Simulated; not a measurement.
# H_O in La2O3 (P-3m1), charge +1

Aim: the structure, spin and electronic states of H_O in La2O3 (P-3m1) with charge +1. The model is a cell of 90 host atoms with 1 O taken out and 1 H put in.

Method: plane-wave PAW DFT, PBE; relaxation and single points of a defect supercell at fixed charge in a uniform background.

**1. The starting structure**

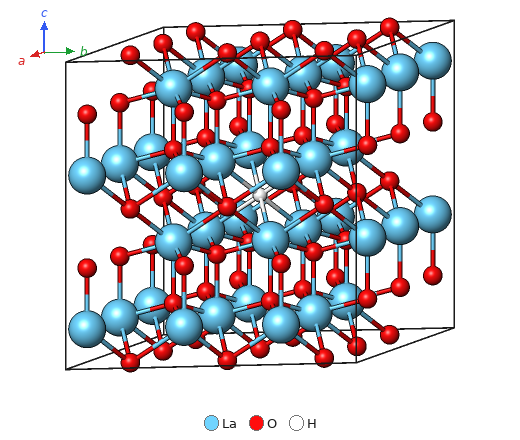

The starting structure, seen slightly off an axis (lanthanum blue, oxygen red, hydrogen white). Some periodic images of atoms are drawn too.

The cell holds 90 atoms: 36 La, 53 O and 1 H. Its edges and angles: a = 11.822 Å, b = 11.822 Å, c = 12.376 Å, α = 90.0°, β = 90.0°, γ = 120.0°. It derives from La2O3 (space group P-3m1). Nearest the centre at fractional (0.667, 0.667, 0.500): H90 at 0.00 Å, La77 at 2.74 Å, La51 at 2.74 Å, La81 at 2.74 Å, La87 at 2.74 Å, La47 at 2.74 Å, La41 at 2.74 Å, O74 at 3.16 Å. The cell carries charge +1.

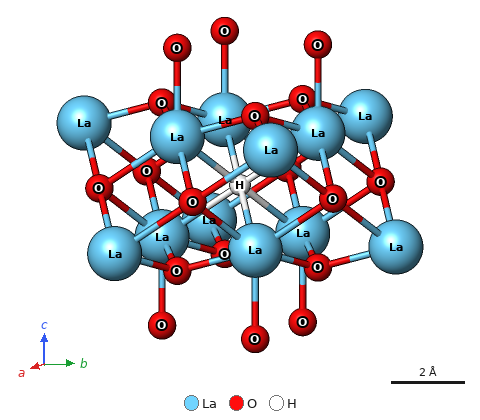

The atoms within 5 Å of the centre.

The host's dielectric constants go in as inputs: (4.91, 4.91, 4.84) for the electrons alone, (26.30, 26.30, 27.07) with the ions, from a response run on this crystal (DFPT, PBEsol) at that run's own cell.

The cell's shortest repeat is 11.8 Å.

**2. Relaxing the atoms, PBE**

Each atom starts 0.05 Å or so off its site in a random direction: a symmetric start keeps its symmetry, and would miss off-centre moves and Jahn–Teller distortions. Forces are taken at the zone centre alone. The cell holds 1 electron fewer than the neutral one, with a uniform background that keeps it neutral on the whole.

File qp1.relax_smeared/input.yaml:

```yaml
crystal:
  lattice:
    - [11.82171805, -9.0e-08, 0.0]
    - [-5.91085895, 10.23790819, 0.0]
    - [0.0, 0.0, 12.37571901]
  atoms:
    - { symbol: La, position: [0.22222222, 0.11111111, 0.37631461] }
    - { symbol: La, position: [0.11111111, 0.22222222, 0.12368539] }
    - { symbol: O, position: [0.22222222, 0.11111111, 0.17734386] }
    - { symbol: O, position: [0.11111111, 0.22222222, 0.32265614] }
    - { symbol: O, position: [0.0, 0.0, 0.0] }
    - { symbol: La, position: [0.22222222, 0.11111111, 0.87631461] }
    - { symbol: La, position: [0.11111111, 0.22222222, 0.62368539] }
    - { symbol: O, position: [0.22222222, 0.11111111, 0.67734386] }
    - { symbol: O, position: [0.11111111, 0.22222222, 0.82265614] }
    - { symbol: O, position: [0.0, 0.0, 0.5] }
    - { symbol: La, position: [0.22222222, 0.44444444, 0.37631461] }
    - { symbol: La, position: [0.11111111, 0.55555556, 0.12368539] }
    - { symbol: O, position: [0.22222222, 0.44444444, 0.17734386] }
    - { symbol: O, position: [0.11111111, 0.55555556, 0.32265614] }
    - { symbol: O, position: [0.0, 0.33333333, 0.0] }
    - { symbol: La, position: [0.22222222, 0.44444444, 0.87631461] }
    - { symbol: La, position: [0.11111111, 0.55555556, 0.62368539] }
    - { symbol: O, position: [0.22222222, 0.44444444, 0.67734386] }
    - { symbol: O, position: [0.11111111, 0.55555556, 0.82265614] }
    - { symbol: O, position: [0.0, 0.33333333, 0.5] }
    - { symbol: La, position: [0.22222222, 0.77777778, 0.37631461] }
    - { symbol: La, position: [0.11111111, 0.88888889, 0.12368539] }
    - { symbol: O, position: [0.22222222, 0.77777778, 0.17734386] }
    - { symbol: O, position: [0.11111111, 0.88888889, 0.32265614] }
    - { symbol: O, position: [0.0, 0.66666667, 0.0] }
    - { symbol: La, position: [0.22222222, 0.77777778, 0.87631461] }
    - { symbol: La, position: [0.11111111, 0.88888889, 0.62368539] }
    - { symbol: O, position: [0.22222222, 0.77777778, 0.67734386] }
    - { symbol: O, position: [0.11111111, 0.88888889, 0.82265614] }
    - { symbol: O, position: [0.0, 0.66666667, 0.5] }
    - { symbol: La, position: [0.55555556, 0.11111111, 0.37631461] }
    - { symbol: La, position: [0.44444444, 0.22222222, 0.12368539] }
    - { symbol: O, position: [0.55555556, 0.11111111, 0.17734386] }
    - { symbol: O, position: [0.44444444, 0.22222222, 0.32265614] }
    - { symbol: O, position: [0.33333333, 0.0, 0.0] }
    - { symbol: La, position: [0.55555556, 0.11111111, 0.87631461] }
    - { symbol: La, position: [0.44444444, 0.22222222, 0.62368539] }
    - { symbol: O, position: [0.55555556, 0.11111111, 0.67734386] }
    - { symbol: O, position: [0.44444444, 0.22222222, 0.82265614] }
    - { symbol: O, position: [0.33333333, 0.0, 0.5] }
    - { symbol: La, position: [0.55555556, 0.44444444, 0.37631461] }
    - { symbol: La, position: [0.44444444, 0.55555556, 0.12368539] }
    - { symbol: O, position: [0.55555556, 0.44444444, 0.17734386] }
    - { symbol: O, position: [0.44444444, 0.55555556, 0.32265614] }
    - { symbol: O, position: [0.33333333, 0.33333333, 0.0] }
    - { symbol: La, position: [0.55555556, 0.44444444, 0.87631461] }
    - { symbol: La, position: [0.44444444, 0.55555556, 0.62368539] }
    - { symbol: O, position: [0.55555556, 0.44444444, 0.67734386] }
    - { symbol: O, position: [0.44444444, 0.55555556, 0.82265614] }
    - { symbol: O, position: [0.33333333, 0.33333333, 0.5] }
    - { symbol: La, position: [0.55555556, 0.77777778, 0.37631461] }
    - { symbol: La, position: [0.44444444, 0.88888889, 0.12368539] }
    - { symbol: O, position: [0.55555556, 0.77777778, 0.17734386] }
    - { symbol: O, position: [0.44444444, 0.88888889, 0.32265614] }
    - { symbol: O, position: [0.33333333, 0.66666667, 0.0] }
    - { symbol: La, position: [0.55555556, 0.77777778, 0.87631461] }
    - { symbol: La, position: [0.44444444, 0.88888889, 0.62368539] }
    - { symbol: O, position: [0.55555556, 0.77777778, 0.67734386] }
    - { symbol: O, position: [0.44444444, 0.88888889, 0.82265614] }
    - { symbol: O, position: [0.33333333, 0.66666667, 0.5] }
    - { symbol: La, position: [0.88888889, 0.11111111, 0.37631461] }
    - { symbol: La, position: [0.77777778, 0.22222222, 0.12368539] }
    - { symbol: O, position: [0.88888889, 0.11111111, 0.17734386] }
    - { symbol: O, position: [0.77777778, 0.22222222, 0.32265614] }
    - { symbol: O, position: [0.66666667, 0.0, 0.0] }
    - { symbol: La, position: [0.88888889, 0.11111111, 0.87631461] }
    - { symbol: La, position: [0.77777778, 0.22222222, 0.62368539] }
    - { symbol: O, position: [0.88888889, 0.11111111, 0.67734386] }
    - { symbol: O, position: [0.77777778, 0.22222222, 0.82265614] }
    - { symbol: O, position: [0.66666667, 0.0, 0.5] }
    - { symbol: La, position: [0.88888889, 0.44444444, 0.37631461] }
    - { symbol: La, position: [0.77777778, 0.55555556, 0.12368539] }
    - { symbol: O, position: [0.88888889, 0.44444444, 0.17734386] }
    - { symbol: O, position: [0.77777778, 0.55555556, 0.32265614] }
    - { symbol: O, position: [0.66666667, 0.33333333, 0.0] }
    - { symbol: La, position: [0.88888889, 0.44444444, 0.87631461] }
    - { symbol: La, position: [0.77777778, 0.55555556, 0.62368539] }
    - { symbol: O, position: [0.88888889, 0.44444444, 0.67734386] }
    - { symbol: O, position: [0.77777778, 0.55555556, 0.82265614] }
    - { symbol: O, position: [0.66666667, 0.33333333, 0.5] }
    - { symbol: La, position: [0.88888889, 0.77777778, 0.37631461] }
    - { symbol: La, position: [0.77777778, 0.88888889, 0.12368539] }
    - { symbol: O, position: [0.88888889, 0.77777778, 0.17734386] }
    - { symbol: O, position: [0.77777778, 0.88888889, 0.32265614] }
    - { symbol: O, position: [0.66666667, 0.66666667, 0.0] }
    - { symbol: La, position: [0.88888889, 0.77777778, 0.87631461] }
    - { symbol: La, position: [0.77777778, 0.88888889, 0.62368539] }
    - { symbol: O, position: [0.88888889, 0.77777778, 0.67734386] }
    - { symbol: O, position: [0.77777778, 0.88888889, 0.82265614] }
    - { symbol: H, position: [0.66666667, 0.66666667, 0.5] }
  host:
    repeats: [3, 3, 2]
    atoms:
      - { symbol: La, position: [0.66666667, 0.33333333, 0.75262921] }
      - { symbol: La, position: [0.33333333, 0.66666667, 0.24737079] }
      - { symbol: O, position: [0.66666667, 0.33333333, 0.35468773] }
      - { symbol: O, position: [0.33333333, 0.66666667, 0.64531227] }
      - { symbol: O, position: [0.0, 0.0, 0.0] }
total_charge: 1
basis:
  ecutwfc: 420
  xc_grid: 2
hamiltonian:
  xc: pbe
  pseudopotentials: { kind: paw, paw: { folder: soft_1 } }
kpoints:
  mp_grid: { grid: [1, 1, 1] }
scf:
  occupations: { method: fermi_dirac, width: 0.01 }
  max_iter: 60
output:
  forces: true
  charged_corrections:
    epsilon: [4.91, 4.91, 4.84]
    static_epsilon: [26.3, 26.3, 27.07]
    defect_position: [0.666667, 0.666667, 0.5]
relax:
  f_tol: 0.01
  max_steps: 80
  random_displacement: { amplitude: 0.05, seed: 831 }
checkpoint:
  write: "../qp1.relax_smeared.run"
  compress: false
  write_wavefunctions: true
  write_every: 100000
```

Started as:

```
dft run input.yaml --threads 4 --pin off --max-ram 11304MiB --backend cpu --events-out ev --progress --plain --runs-dir out
```

Numbers of over 12 decimals in the logs are rounded to 6 here.

Log:

```text
[... repeated set-up lines and file paths are left out, and long positions are rounded to six places ...]
Engine: dft, aarch64-unknown-linux-gnu
Pseudopotentials: kind: paw
Pseudopotential: La, paw, valence charge 11, recommended cutoff 420 eV (normal), soft_1/La.paw
Pseudopotential: O, paw, valence charge 6, recommended cutoff 420 eV (normal), soft_1/O.paw
Pseudopotential: H, paw, valence charge 1, recommended cutoff 420 eV (normal), soft_1/H.paw
Functional definition: PBE
  parameter kappa = 0.804
  parameter beta = 0.066725
  exchange = pbe_x(kappa = kappa, mu = beta*pi^2/3)
  correlation = pbe_c(beta = beta)
Crystal: 90 atoms, lattice volume = 1497.829 Å³
Basis set: ecut = 420 eV, 29333 PW (Γ), exchange–correlation on 160×160×180 points (8 copies of the dense FFT grid, shifted against one another)
Bands: 447, of which v1, the nominal top of the filled ones, is band 357 counted from 1 (356 counted from 0)
Symmetry: 1 space group operations
k-points: 1
Non-local potential: La, projectors of the file, l = 0: 3, l = 1: 2, l = 2: 2, l = 3: 3
Non-local potential: O, projectors of the file, l = 0: 2, l = 1: 2, l = 2: 1
Non-local potential: H, projectors of the file, l = 0: 2, l = 1: 1
PAW form: soft (Blöchl's): semilocal exchange-correlation on the pseudo side does not see the compensation charge
PAW one-centre angular grid: La, 590 points (default); XC on 64 Gauss nodes
PAW one-centre angular grid: O, 110 points (default); XC on 64 Gauss nodes
PAW one-centre angular grid: H, 110 points (default); XC on 64 Gauss nodes
Initial density: superposition of atomic densities (chi_scale 0.1, normalization cell, long waves kept (reshape's long-wave potential 0.33 eV rms))
Initial wavefunctions: pseudopotential atomic-orbital guess
Functional: x = pbe(κ = 0.804, μ = 0.219515), c = pbe(β = 0.066725)
SCF iter   1: F=—  HF=-255290.026505 eV  |F-HF|=—  |Δ(HF+E_count)|=         —  Δρ=6.24e-2  dr2=6.08e1  ethr=3.10e-3  ⟨swp⟩=6.0  Hψ=1804  notcnv=0  defer=46
preconditioner: auto → Resta (q_TF=auto, 2.411 Å⁻¹)  ε∞=5.6  [insulator: Δε(μ)=1.468 eV  Ē_g=11.287 eV  σ=0.010 eV  W_gap=1.00  n_scr=362 (ndim 8)  ℏωp=24.3 eV  f_vac=0.000  D(μ)=0.00/eV (n_scr^D=0)  ε∞_Penn≈5.6]
SCF iter   2: F=—  HF=-255283.225327 eV  |F-HF|=—  |Δ(HF+E_count)|=    6.80e0  Δρ=2.89e-2  dr2=1.74e1  ethr=3.10e-3  ⟨swp⟩=3.0  Hψ=830  notcnv=0  defer=84
SCF iter   3: F=—  HF=-255281.830850 eV  |F-HF|=—  |Δ(HF+E_count)|=    1.39e0  Δρ=1.67e-2  dr2=5.62e0  ethr=2.43e-3  ⟨swp⟩=4.0  Hψ=804  notcnv=0  defer=84
SCF iter   4: F=—  HF=-255281.811125 eV  |F-HF|=—  |Δ(HF+E_count)|=   1.97e-2  Δρ=8.51e-3  dr2=9.80e-1  ethr=7.87e-4  ⟨swp⟩=12.0  Hψ=1078  notcnv=0  defer=84
SCF iter   5: F=—  HF=-255281.774134 eV  |F-HF|=—  |Δ(HF+E_count)|=   3.70e-2  Δρ=2.58e-3  dr2=1.15e-1  ethr=1.37e-4  ⟨swp⟩=7.0  Hψ=825  notcnv=0  defer=84
SCF iter   6: F=—  HF=-255281.884091 eV  |F-HF|=—  |Δ(HF+E_count)|=   1.10e-1  Δρ=1.25e-3  dr2=2.28e-2  ethr=1.60e-5  ⟨swp⟩=7.0  Hψ=744  notcnv=0  defer=85
SCF iter   7: F=—  HF=-255281.900860 eV  |F-HF|=—  |Δ(HF+E_count)|=   1.68e-2  Δρ=6.07e-4  dr2=5.73e-3  ethr=3.19e-6  ⟨swp⟩=7.0  Hψ=708  notcnv=0  defer=84
SCF iter   8: F=—  HF=-255281.904753 eV  |F-HF|=—  |Δ(HF+E_count)|=   3.89e-3  Δρ=2.25e-4  dr2=8.26e-4  ethr=8.02e-7  ⟨swp⟩=7.0  Hψ=660  notcnv=0  defer=84
SCF iter   9: F=—  HF=-255281.906319 eV  |F-HF|=—  |Δ(HF+E_count)|=   1.57e-3  Δρ=1.60e-4  dr2=3.35e-4  ethr=1.16e-7  ⟨swp⟩=3.0  Hψ=779  notcnv=0  defer=84
SCF iter  10: F=—  HF=-255281.906371 eV  |F-HF|=—  |Δ(HF+E_count)|=   5.17e-5  Δρ=3.45e-5  dr2=1.96e-5  ethr=4.69e-8  ⟨swp⟩=3.0  Hψ=685  notcnv=0  defer=84
SCF iter  11: F=—  HF=-255281.906388 eV  |F-HF|=—  |Δ(HF+E_count)|=   1.74e-5  Δρ=3.03e-5  dr2=1.20e-5  ethr=2.75e-9  ⟨swp⟩=3.0  Hψ=685  notcnv=0  defer=84
SCF iter  12: F=-255281.906388 eV  HF=-255281.906388 eV  |F-HF|=1.16e-7  |Δ(HF+E_count)|=   6.83e-7  Δρ=7.59e-6  dr2=9.25e-7  ethr=3.50e-10  ⟨swp⟩=3.0  Hψ=1772  notcnv=0
SCF 1 converged in 12 iterations: F = -255281.906388 eV  dr2 = 9.25e-7
  greatest PAW one-centre occupation: 0.971 electrons in one spin orbital (limit 2), on the La atom at site 60 (counted from 0), in its partial waves of l = 0
relax step   1: F+E_penalty+E_count = -255281.90638763 eV  Δ(F+E_penalty+E_count) = +0.000e0 eV  max|allowed force component| = 1.638e0 eV/Å  Δτ_max = 0.0000 Å  (12 SCF iters, dr2 threshold 2.50e-6 eV, accepted)
[... the SCF cycles and remarks between the steps are left out from here to the last step ...]
relax step   2: F+E_penalty+E_count = -255282.43693750 eV  Δ(F+E_penalty+E_count) = -5.305e-1 eV  max|allowed force component| = 1.681e0 eV/Å  Δτ_max = 0.1969 Å  (8 SCF iters, dr2 threshold 1.00e-4 eV, accepted)
relax step   3: F+E_penalty+E_count = -255283.45329173 eV  Δ(F+E_penalty+E_count) = -1.016e0 eV  max|allowed force component| = 2.502e-1 eV/Å  Δτ_max = 0.0740 Å  (7 SCF iters, dr2 threshold 1.00e-4 eV, accepted)
relax step   4: F+E_penalty+E_count = -255283.50021121 eV  Δ(F+E_penalty+E_count) = -4.692e-2 eV  max|allowed force component| = 1.378e-1 eV/Å  Δτ_max = 0.0133 Å  (6 SCF iters, dr2 threshold 3.91e-6 eV, accepted)
relax step   5: F+E_penalty+E_count = -255283.53729970 eV  Δ(F+E_penalty+E_count) = -3.709e-2 eV  max|allowed force component| = 9.026e-2 eV/Å  Δτ_max = 0.0230 Å  (7 SCF iters, dr2 threshold 1.19e-6 eV, accepted)
relax step   6: F+E_penalty+E_count = -255283.54708841 eV  Δ(F+E_penalty+E_count) = -9.789e-3 eV  max|allowed force component| = 1.038e-1 eV/Å  Δτ_max = 0.0422 Å  (7 SCF iters, dr2 threshold 2.47e-6 eV, accepted)
relax step   7: F+E_penalty+E_count = -255283.53316985 eV  Δ(F+E_penalty+E_count) = +1.392e-2 eV  max|allowed force component| = 1.570e-1 eV/Å  Δτ_max = 0.0446 Å  (6 SCF iters, dr2 threshold 4.62e-6 eV, rejected (line search))
relax step   8: F+E_penalty+E_count = -255283.55309153 eV  Δ(F+E_penalty+E_count) = -6.003e-3 eV  max|allowed force component| = 4.466e-2 eV/Å  Δτ_max = 0.0223 Å  (8 SCF iters, accepted)
relax step   9: F+E_penalty+E_count = -255283.55477350 eV  Δ(F+E_penalty+E_count) = -1.682e-3 eV  max|allowed force component| = 3.078e-3 eV/Å  Δτ_max = 0.0230 Å  (7 SCF iters, dr2 threshold 3.70e-7 eV, accepted)
iter 1 solved again at ethr=1.06e-11 eV; its pass at ethr=3.10e-3 eV (dr2=7.57e-8 eV) is discarded
SCF iter   1: F=—  HF=-255283.555400 eV  |F-HF|=—  |Δ(HF+E_count)|=         —  Δρ=3.30e-6  dr2=8.03e-8  ethr=1.06e-11  ⟨swp⟩=2.0  Hψ=1601  notcnv=0  defer=82
SCF iter   2: F=—  HF=-255283.554773 eV  |F-HF|=—  |Δ(HF+E_count)|=   6.26e-4  Δρ=2.06e-6  dr2=3.92e-8  ethr=1.06e-11  ⟨swp⟩=5.0  Hψ=1839  notcnv=0
SCF iter   3: F=-255283.554774 eV  HF=-255283.554773 eV  |F-HF|=1.83e-8  |Δ(HF+E_count)|=   1.38e-8  Δρ=1.29e-6  dr2=1.51e-8  ethr=5.49e-12  ⟨swp⟩=2.0  Hψ=1166  notcnv=0
SCF 10 converged in 3 iterations: F = -255283.554774 eV  dr2 = 1.51e-8
relax step  10: F+E_penalty+E_count = -255283.55477351 eV  Δ(F+E_penalty+E_count) = -7.247e-9 eV  max|allowed force component| = 3.061e-3 eV/Å  Δτ_max = 0.0000 Å  (3 SCF iters, accepted)
NSCF: frozen V_eff on 1 k-points
the band table was solved once a step of the walk had ended and its energy, with any forces and stress, was formed, with the checks that follow a solve (2398 applications of the Hamiltonian). They found nothing against the state; [...]
SCF converged after 3 iterations
Free energy (F): -255283.554774 eV
Harris-Foulkes:  -255283.554773 eV  (|F-HF|=1.83e-8)
Internal energy: -255283.554774 eV  (E = F + TS)
E sigma→0 (E₀):  -255283.554774 eV
Fermi energy:    11.286378 eV
--- Per-component energies (eV) ---
  E_band       = -383.033033
  E_kinetic    = 15671.629155
  E_local      = -27421.431415  (includes V_loc(G=0)·N_el)
  E_nonlocal   = 5907.821842
  E_hartree    = 10257.406799
  E_xc         = -8999.172860
  E_vxc        = -10140.156524  (∫ρ·V_xc dr)
  E_paw        = -203613.363239  (= ΣΔE_a)
  E_vpaw       = -4915.749583  (= ΣTr[D̂ρ^β])
  E_aug_tail   = 0.039043  (compensation charges beyond the density's cutoff)
  E_ewald      = -47086.484099
  E_smearing   = -0.000000  (= −TS)
  E_closure    = -0.000000  (closes the sum)
  E_deformation_potential = 20.134787  (in the stress; not in F)
  Σ components = -255283.554774   (vs F -255283.554774, Δ=0.00e0)
--- Forces (eV/Å), atoms counted from 1 ---
  atom   1  La    -0.00157413    -0.00130710    -0.00066168
  atom   2  La    -0.00015699     0.00103485    -0.00058850
  [... 38 atoms left out ...]
  atom  41  La    -0.00033114     0.00112793    -0.00187462
  [... 5 atoms left out ...]
  atom  47  La     0.00116053     0.00061044     0.00202231
  atom  48  O     -0.00002746    -0.00106728    -0.00062030
  [... 2 atoms left out ...]
  atom  51  La     0.00105749    -0.00035157    -0.00196191
  [... 6 atoms left out ...]
  atom  58  O     -0.00061342     0.00120740    -0.00240148
  [... 15 atoms left out ...]
  atom  74  O      0.00029183     0.00133887     0.00229671
  [... 2 atoms left out ...]
  atom  77  La    -0.00161780     0.00137324     0.00247886
  [... 3 atoms left out ...]
  atom  81  La    -0.00021099    -0.00114978    -0.00160515
  [... 5 atoms left out ...]
  atom  87  La     0.00004354    -0.00215538     0.00306113
  [... 2 atoms left out ...]
  atom  90  H     -0.00146992    -0.00142334    -0.00012027
  max |Σ_I F_I| component: 2.50e-5 eV/Å
--- Charged-cell corrections in eV (Makov–Payne, q = +1.000 e, ε = [26.300, 26.300, 27.070]) ---
  F (periodic)     = -255283.554774  (uncorrected; the corrections below are reported, never added to it)
  E_corr1          = +0.067539  (monopole, q²α_M/2ε̄L, of the cell on which ε is isotropic)
  F Makov-Payne    = -255283.487234  (F + E_corr1; no measured alignment; for a localised charge, not one spread in a band: unchecked)
  no potential alignment in this run, which stands beside a crystal: run the host's input off dft write-host-input, and read the two finished runs by dft place-levels (neither reads a slab, a wire or a sheet, whose cell leaves a vacuum)
--- Band table (eV) ---
  k-point 0: bands = ["-20.4858", "-20.4012", "-20.3691", "-20.3690", [... 439 left out ...] "14.5494", "14.5574", "14.5578", "14.5643"]
--- Relaxed structure (10 steps of the walk, 9 accepted, 0 SCFs on fresh bases) ---
  F+E_penalty+E_count = -255283.55477351 eV   max|allowed force component| = 3.061e-3 eV/Å
  atoms:
    - { symbol: La, position: [0.221683, 0.111686, 0.375911] }
    - { symbol: La, position: [0.111006, 0.222300, 0.124322] }
    [... 38 atoms left out ...]
    - { symbol: La, position: [0.551670, 0.436720, 0.373889] }
    [... 5 atoms left out ...]
    - { symbol: La, position: [0.436682, 0.551689, 0.626034] }
    - { symbol: O, position: [0.557744, 0.448831, 0.671030] }
    [... 2 atoms left out ...]
    - { symbol: La, position: [0.551674, 0.781683, 0.373858] }
    [... 6 atoms left out ...]
    - { symbol: O, position: [0.557734, 0.775579, 0.671153] }
    [... 15 atoms left out ...]
    - { symbol: O, position: [0.775550, 0.557731, 0.328742] }
    [... 2 atoms left out ...]
    - { symbol: La, position: [0.781678, 0.551701, 0.626061] }
    [... 3 atoms left out ...]
    - { symbol: La, position: [0.896592, 0.781668, 0.373828] }
    [... 5 atoms left out ...]
    - { symbol: La, position: [0.781649, 0.896673, 0.626080] }
    [... 2 atoms left out ...]
    - { symbol: H, position: [0.666850, 0.666839, 0.499947] }
```

Wall time 3.4 min (4 threads of Arm Neoverse V1, shared host); peak memory 2.4 GiB; 13 min of CPU time.

[end of part 1 of 2]

[Logs are printed without paths, hosts, clocks, repeated set-up lines and the standing remarks that a program may print on its own settings, such as how far it seeks lower states.]

[Hosts, paths, dates, database ids (printed as entryN), source tags and the programs' standing remarks are cut or masked in the printed files.]

[A defect's name tells the site on which it was built; relaxed atoms can leave that site.]

[For some hosts the program warned that the k-mesh of the response run may be too coarse for force constants and the static dielectric constant; such warnings are not shown here.]
